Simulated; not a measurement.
Molecular dynamics of CH4ClFOSn (part 1 of 2)

The run: molecular dynamics of CH4ClFOSn. Method and program: RKS BLYP-d3bj/def2-SVP.

The geometry comes from this level: PBE0-D4/def2-TZVP. Figures and captions count atoms from 1; the log counts them from 0 in places.

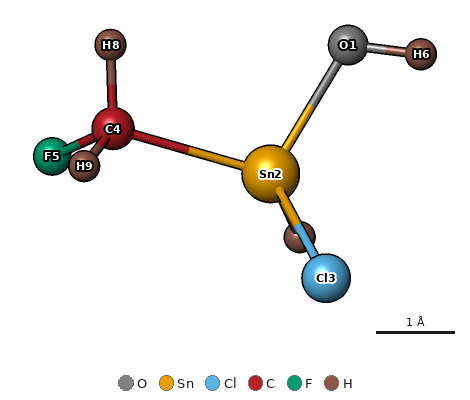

*The starting structure (ball-and-stick view, seen at a tilt; atoms are numbered from 1 in the order of the input). Sticks mark near contacts.*

Key numbers

- outcome: finished
- mean temperature over the second half: 649 K
- trajectory: 20 steps, 20 fs
- ensemble: nvt_langevin
- temperature in the input: 700 K
- time step: 1 fs
- potential energy (last step): −24209.5966 eV
- mean-field energy (last step): −24209.1873 eV
- dispersion energy (last step): −0.4093 eV
- SCF solution under orbital rotations (last step): stable
- largest force (length of the vector) (last step): 2.185 eV/Å
- dipole moment (last step): 0.71 D
- hardware: 4 threads of Arm Neoverse V2, 23 GiB of memory available, shared host
- wall time: 21 s (CPU time 77 s)
- peak memory: 0.15 GiB

So short a trajectory is not equilibrated. The logged temperature at the start can lie below the typed one, since it is counted over all degrees of freedom.

Input file
```yaml
crystal:
  periodic: [false, false, false]
  atoms:
    - {symbol: O, position_ang: [0.693813, 1.880232, -0.371536]}
    - {symbol: Sn, position_ang: [0.763027, -0.039866, -0.006834]}
    - {symbol: Cl, position_ang: [1.508749, -0.247735, 2.196838]}
    - {symbol: C, position_ang: [-1.296633, -0.664560, -0.118413]}
    - {symbol: F, position_ang: [-1.441192, -1.665968, -1.057775]}
    - {symbol: H, position_ang: [1.483485, 2.359437, -0.109170]}
    - {symbol: H, position_ang: [1.905634, -0.825233, -0.994139]}
    - {symbol: H, position_ang: [-1.905774, 0.193795, -0.411167]}
    - {symbol: H, position_ang: [-1.622806, -1.036202, 0.854998]}
basis:
  gaussian: {orbitals: def2-SVP}
hamiltonian: {xc: {name: BLYP}, dispersion: d3bj}
md: {timestep: 1 fs, n_steps: 20, ensemble: nvt_langevin, temperature: 700, initial_velocities: maxwell_boltzmann, friction: 0.01, seed: 564}
```

Command:
```bash
dft run in.yaml --threads 4 --pin off --events-out ev --progress --plain --max-ram 10444MiB
```

The program's output
```
Functional definition: BLYP
  name "BLYP"
  cite "Becke, Phys. Rev. A 38, 3098 (1988) doi:10.1103/PhysRevA.38.3098"
  cite "Lee, Yang & Parr, Phys. Rev. B 37, 785 (1988) doi:10.1103/PhysRevB.37.785"
  parameter beta = 0.0042
  parameter a = 0.04918
  parameter b = 0.132
  parameter c = 0.2533
  parameter d = 0.349
  exchange = b88_x(beta = beta)
  correlation = lyp_c(a = a, b = b, c = c, d = d)
1167 factors; their error is unknown
mean field evaluation 1: about -24198.8297 eV, gradient 7.2e1 eV
mean field evaluation 2: about -24106.1210 eV, gradient 1.9e2 eV
mean field evaluation 4: about -24208.5940 eV, gradient 1.9e1 eV
mean field evaluation 8: about -24209.4249 eV, gradient 1.8e-1 eV
mean field evaluation 16: about -24209.3822 eV, gradient 2.6e-4 eV
mean field -24209.38220755 eV, -889.6783864189 hartree, gradient 2.6e-5 eV, S^2 0.000000; 0 other end points of the search recorded, 0 dependent functions left out
the calculation of the forces begins
reference -24209.38254268 eV, -889.6783987344 hartree; 33, 33 occupied and 73, 73 virtual orbitals, 1167 factors
md step     0: t =     0.00 fs  T =   622.2 K  F+E_penalty+E_count = -24209.80618751 eV  E_kin = 0.723856 eV  (28 SCF iters)
these checks for a lower state are left out or cut short: starts, cluster_reference, orbital_swaps, neighbouring_geometries, increment
1167 factors; their error is unknown
mean field -24209.36709706 eV, -889.6778311187 hartree, gradient 1.6e-5 eV, S^2 0.000000; 0 other end points of the search recorded, 0 dependent functions left out
[... from here on the field's lines of each further geometry are left out, up to the last ...]
md step     1: t =     1.00 fs  T =   644.4 K  F+E_penalty+E_count = -24209.79042322 eV  E_kin = 0.749705 eV  (29 SCF iters, 3 dispersion substeps)
md step     2: t =     2.00 fs  T =   587.8 K  F+E_penalty+E_count = -24209.74397701 eV  E_kin = 0.683820 eV  (30 SCF iters, 3 dispersion substeps)
md step     3: t =     3.00 fs  T =   568.6 K  F+E_penalty+E_count = -24209.68132138 eV  E_kin = 0.661485 eV  (30 SCF iters, 3 dispersion substeps)
md step     4: t =     4.00 fs  T =   519.6 K  F+E_penalty+E_count = -24209.62639852 eV  E_kin = 0.604460 eV  (29 SCF iters, 3 dispersion substeps)
md step     5: t =     5.00 fs  T =   500.5 K  F+E_penalty+E_count = -24209.57998224 eV  E_kin = 0.582276 eV  (31 SCF iters, 3 dispersion substeps)
md step     6: t =     6.00 fs  T =   456.0 K  F+E_penalty+E_count = -24209.54163773 eV  E_kin = 0.530441 eV  (30 SCF iters, 3 dispersion substeps)
md step     7: t =     7.00 fs  T =   419.2 K  F+E_penalty+E_count = -24209.51606706 eV  E_kin = 0.487676 eV  (30 SCF iters, 3 dispersion substeps)
md step     8: t =     8.00 fs  T =   450.5 K  F+E_penalty+E_count = -24209.51683565 eV  E_kin = 0.524067 eV  (29 SCF iters, 3 dispersion substeps)
md step     9: t =     9.00 fs  T =   524.4 K  F+E_penalty+E_count = -24209.55022445 eV  E_kin = 0.610024 eV  (29 SCF iters, 3 dispersion substeps)
md step    10: t =    10.00 fs  T =   550.3 K  F+E_penalty+E_count = -24209.59243886 eV  E_kin = 0.640200 eV  (30 SCF iters, 3 dispersion substeps)
md step    11: t =    11.00 fs  T =   629.0 K  F+E_penalty+E_count = -24209.60765805 eV  E_kin = 0.731770 eV  (30 SCF iters, 3 dispersion substeps)
md step    12: t =    12.00 fs  T =   616.8 K  F+E_penalty+E_count = -24209.58820725 eV  E_kin = 0.717551 eV  (29 SCF iters, 3 dispersion substeps)
md step    13: t =    13.00 fs  T =   579.4 K  F+E_penalty+E_count = -24209.59288915 eV  E_kin = 0.674024 eV  (29 SCF iters, 3 dispersion substeps)
md step    14: t =    14.00 fs  T =   680.1 K  F+E_penalty+E_count = -24209.63064187 eV  E_kin = 0.791227 eV  (30 SCF iters, 3 dispersion substeps)
md step    15: t =    15.00 fs  T =   712.5 K  F+E_penalty+E_count = -24209.63593739 eV  E_kin = 0.828915 eV  (29 SCF iters, 3 dispersion substeps)
md step    16: t =    16.00 fs  T =   651.3 K  F+E_penalty+E_count = -24209.58684371 eV  E_kin = 0.757653 eV  (29 SCF iters, 3 dispersion substeps)
md step    17: t =    17.00 fs  T =   631.1 K  F+E_penalty+E_count = -24209.53401770 eV  E_kin = 0.734163 eV  (29 SCF iters, 3 dispersion substeps)
md step    18: t =    18.00 fs  T =   698.3 K  F+E_penalty+E_count = -24209.52064316 eV  E_kin = 0.812376 eV  (29 SCF iters, 3 dispersion substeps)
md step    19: t =    19.00 fs  T =   687.5 K  F+E_penalty+E_count = -24209.54770085 eV  E_kin = 0.799806 eV  (31 SCF iters, 3 dispersion substeps)
the calculation of the forces begins
reference -24209.18726666 eV, -889.6712224731 hartree; 33, 33 occupied and 73, 73 virtual orbitals, 1167 factors
1167 factors; their error is unknown
mean field evaluation 192: about -24209.2298 eV, gradient 1.4e-1 eV
mean field -24209.18692321 eV, -889.6712098519 hartree, gradient 1.8e-5 eV, S^2 0.000000; 1 other end points of the search recorded, 0 dependent functions left out
the calculation of the forces begins
reference -24209.18726666 eV, -889.6712224731 hartree; 33, 33 occupied and 73, 73 virtual orbitals, 1167 factors
md step    20: t =    20.00 fs  T =   704.7 K  F+E_penalty+E_count = -24209.59623771 eV  E_kin = 0.819850 eV  (31 SCF iters, 3 dispersion substeps)
```

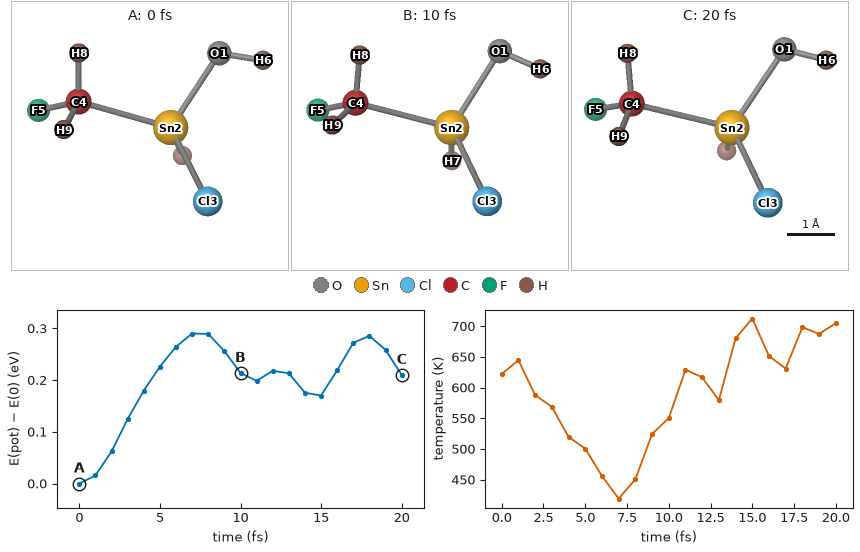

*Frames of the molecular dynamics (ball-and-stick, seen at a tilt) above the curves, on which the letters mark them.*

The trajectory kept here has 21 frames over 20 fs. The temperature starts at 622 K, ranges from 419 to 713 K and averages 649 K over the second half. The potential energy ends 0.210 eV above its first value. After an unweighted best fit of the last frame on the first, the root-mean-square displacement is 0.17 Å.

```
Total energy: -24209.59658115 eV, -889.6862645032 hartree
Atom 0 at     0.659424     1.972374    -0.506095 Å, force    -0.018443    -0.532236     0.181462 eV/Å
Atom 1 at     0.760928    -0.010945     0.008711 Å, force    -1.512872     0.094353    -1.573205 eV/Å
Atom 2 at     1.660476    -0.257480     2.124034 Å, force     0.573031    -0.069223     1.110170 eV/Å
Atom 3 at    -1.375189    -0.883233     0.004088 Å, force     0.148471     0.084503     0.082658 eV/Å
Atom 4 at    -1.454559    -1.807870    -1.050074 Å, force     0.434100    -0.416274     0.687910 eV/Å
Atom 5 at     1.367387     2.470405    -0.051905 Å, force     0.080865     0.054919     0.051972 eV/Å
Atom 6 at     1.588252    -0.911774    -1.231770 Å, force     0.258380     0.058566     0.093312 eV/Å
Atom 7 at    -2.103809    -0.117647    -0.342461 Å, force     0.099712     0.336514     0.936929 eV/Å
Atom 8 at    -1.549078    -1.324349     1.070143 Å, force    -0.063244     0.388879    -1.571207 eV/Å
Dipole moment:     0.036198     0.073652     0.121777 e Å
```

Trajectory as extended XYZ (Å, eV, eV/Å), 21 frames, from step=0 to step=20
```
9
Properties=species:S:1:pos:R:3:forces:R:3 step=0 time_fs=0.0 energy=-24209.80619 temperature=622.2
O     0.6938    1.8802   -0.3715   -0.8030   0.8479  -0.4990
Sn    0.7630   -0.0399   -0.0068    0.1053  -0.6991  -0.2784
Cl    1.5087   -0.2477    2.1968    0.3031  -0.1172   0.9334
C    -1.2966   -0.6646   -0.1184   -0.1732  -0.2270  -0.2094
F    -1.4412   -1.6660   -1.0578   -0.0115  -0.4478  -0.4335
H     1.4835    2.3594   -0.1092    0.7114   0.4119   0.2223
H     1.9056   -0.8252   -0.9941    0.2750  -0.2348  -0.2850
H    -1.9058    0.1938   -0.4112   -0.2862   0.5588  -0.0657
H    -1.6228   -1.0362    0.8550   -0.1210  -0.0926   0.6152
9
Properties=species:S:1:pos:R:3:forces:R:3 step=1 time_fs=1.0 energy=-24209.79042 temperature=644.4
O     0.6856    1.8777   -0.3791   -0.0834   1.3063  -0.2669
Sn    0.7627   -0.0381   -0.0055    0.1768  -1.0551  -0.4787
Cl    1.5145   -0.2471    2.1903    0.3518  -0.1049   1.0060
C    -1.3004   -0.6703   -0.1091   -0.0216  -0.2164  -0.5161
F    -1.4407   -1.6702   -1.0547   -0.0329  -0.2497  -0.5583
H     1.4949    2.3443   -0.0937    0.0267   0.0633  -0.0195
H     1.9073   -0.8522   -1.0138    0.0394  -0.0549  -0.0830
H    -1.9033    0.2027   -0.3659   -0.3303   0.5371  -0.2871
H    -1.6601   -1.0631    0.8266   -0.1265  -0.2258   1.2036
9
Properties=species:S:1:pos:R:3:forces:R:3 step=2 time_fs=2.0 energy=-24209.74398 temperature=587.8
O     0.6776    1.8759   -0.3876    0.7108   1.7608   0.0223
Sn    0.7625   -0.0362   -0.0045    0.2239  -1.3919  -0.6644
Cl    1.5198   -0.2471    2.1837    0.3992  -0.0911   1.0788
C    -1.3047   -0.6771   -0.1009   -0.0893  -0.1402  -0.4689
F    -1.4411   -1.6745   -1.0524   -0.0600  -0.0556  -0.6640
H     1.5083    2.3333   -0.0770   -0.7381  -0.3034  -0.3165
H     1.9084   -0.8819   -1.0319   -0.1638   0.1165   0.0974
H    -1.9014    0.2175   -0.3225   -0.2606   0.3276  -0.4529
H    -1.7007   -1.0895    0.8093   -0.0220  -0.2226   1.3682
9
Properties=species:S:1:pos:R:3:forces:R:3 step=3 time_fs=3.0 energy=-24209.68132 temperature=568.6
O     0.6702    1.8748   -0.3959    1.2438   2.0269   0.2438
Sn    0.7623   -0.0343   -0.0038    0.2161  -1.6771  -0.8164
Cl    1.5252   -0.2470    2.1772    0.4431  -0.0770   1.1462
C    -1.3096   -0.6854   -0.0936   -0.3660  -0.0256  -0.1411
F    -1.4413   -1.6793   -1.0506   -0.0848   0.1052  -0.7518
H     1.5156    2.3232   -0.0613   -1.2425  -0.5065  -0.5421
H     1.9054   -0.9121   -1.0470   -0.3098   0.2601   0.2338
H    -1.9039    0.2335   -0.2841   -0.0966  -0.0300  -0.5574
H    -1.7405   -1.1173    0.8024    0.1967  -0.0760   1.1849
9
Properties=species:S:1:pos:R:3:forces:R:3 step=4 time_fs=4.0 energy=-24209.62640 temperature=519.6
O     0.6639    1.8749   -0.4035    1.3816   2.0336   0.3292
Sn    0.7622   -0.0325   -0.0028    0.1546  -1.9008  -0.9394
Cl    1.5305   -0.2470    2.1712    0.4850  -0.0625   1.2106
C    -1.3148   -0.6948   -0.0857   -0.7660  -0.0728   0.4548
F    -1.4411   -1.6848   -1.0489   -0.1034   0.2445  -0.7798
H     1.5125    2.3104   -0.0492   -1.3481  -0.4857  -0.6234
H     1.8974   -0.9422   -1.0579   -0.4027   0.3759   0.3275
H    -1.9072    0.2448   -0.2522    0.0408  -0.3491  -0.6368
H    -1.7814   -1.1453    0.8098    0.5582   0.2169   0.6573
9
Properties=species:S:1:pos:R:3:forces:R:3 step=5 time_fs=5.0 energy=-24209.57998 temperature=500.5
O     0.6589    1.8767   -0.4113    1.1169   1.7757   0.2536
Sn    0.7621   -0.0307   -0.0015    0.0488  -2.0450  -1.0386
Cl    1.5358   -0.2475    2.1659    0.5222  -0.0468   1.2690
C    -1.3197   -0.7042   -0.0779   -1.1681  -0.2508   1.1222
F    -1.4412   -1.6909   -1.0468   -0.1200   0.3728  -0.7317
H     1.4994    2.2937   -0.0433   -1.0443  -0.2459  -0.5299
H     1.8852   -0.9694   -1.0631   -0.4458   0.4590   0.3775
H    -1.9095    0.2503   -0.2269    0.1144  -0.5667  -0.7022
H    -1.8199   -1.1694    0.8304    0.9760   0.5479  -0.0198
```
